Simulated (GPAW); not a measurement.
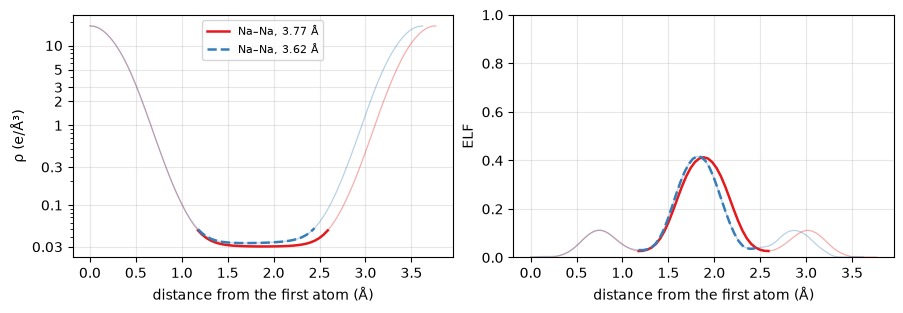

*Na (slab). Valence charge density (pseudo) and electron localisation function along straight lines between neighbouring atoms. Thin, pale parts lie inside the atomic spheres.*

Level of theory: GPAW Kohn-Sham DFT of a periodic cell, PBEsol with D3, PAW data sets made by gpaw-setup for the functional (GPAW 26.7.0).

The density is the valence pseudo-density of a PAW calculation; it isn't the true density close to the nuclei.

Input file:

```
import numpy as np
from ase import Atoms
from ase.calculators.mixing import SumCalculator
from ase.constraints import FixAtoms
from ase.io import write
from ase.optimize import BFGS
from ase.units import Bohr
from dftd3.ase import DFTD3
from gpaw import GPAW, PW, setup_paths
from gpaw.elf import elf_from_dft_calculation

setup_paths.insert(0, '.')

atoms = Atoms(['Na', 'Na', 'Na'],
              cell=[[3.7670009976, 0, 0.0],
                    [-1.8835004988, 3.26231856, 0.0],
                    [0.0, 0.0, 21.154]],
              scaled_positions=[[0.3333333333, 0.6666666666, 0.3545428761],
                                [0.6666666667, 0.3333333334, 0.5],
                                [0.3333333333, 0.6666666666, 0.6454571239]],
              pbc=True)
atoms.pbc = (True, True, False)
atoms.set_constraint(FixAtoms([0]))

calc = GPAW(mode=PW(600),
            xc='PBEsol',
            kpts={'size': (8, 8, 1), 'gamma': True},
            occupations={'name': 'fermi-dirac', 'width': 0.05},
            nbands=21,
            convergence={'density': 1e-05, 'energy': 1e-05},
            maxiter=150,
            poissonsolver={'dipolelayer': 'xy'},
            symmetry={'extra_ids': [1, 0, 0]},
            txt='gpaw.txt')
atoms.calc = SumCalculator([calc, DFTD3(method='pbesol', damping='d3zero')])
opt = BFGS(atoms, trajectory='relax.traj', logfile='-')
done = opt.run(fmax=0.01, steps=40)
calc.write('gs.gpw')
write('result.traj', atoms)
print('Converged:', done)
print('Cell:', atoms.cell.cellpar().round(4))
print('Volume:', round(atoms.get_volume(), 4))
print(atoms.get_scaled_positions().round(5))

# fields on the real-space grid
write('density.cube', atoms, data=calc.get_pseudo_density() * Bohr**3)
write('potential.cube', atoms, data=calc.get_electrostatic_potential())
write('elf.cube', atoms, data=elf_from_dft_calculation(calc).data)

v = calc.get_electrostatic_potential().mean(axis=(0, 1))
z = np.arange(len(v)) * atoms.cell[2, 2] / len(v)
ef = calc.get_fermi_level()
np.savetxt('planar.dat', np.c_[z, v], fmt='%.4f')
below, above = np.interp([1.5, atoms.cell[2, 2] - 1.5], z, v) - ef
print(f'Work functions: bottom {below:.4f} eV, top {above:.4f} eV')
print('Dipole moment:', *calc.get_dipole_moment().round(5), 'e A')
```

Command:

```sh
gpaw-setup -f PBEsol Na
OMP_NUM_THREADS=1 python run.py
```

The fields are those of the relaxed geometry.

What can be read from the curves?

Answer. Na–Na (3.77 Å): ρ at the midpoint is about 0.03 e/Å³; the ELF is about 0.40 at the midpoint.
Na–Na (3.62 Å): ρ is about 0.03 e/Å³ halfway; the ELF is about 0.40 at the midpoint.

Cost: a run of the PBEsol+D3 relaxation behind this (3 atoms in its input) took 3.7 min of wall time on one thread of Intel Xeon 6975P-C (Granite Rapids). The host was shared with other jobs, which can slow a run.
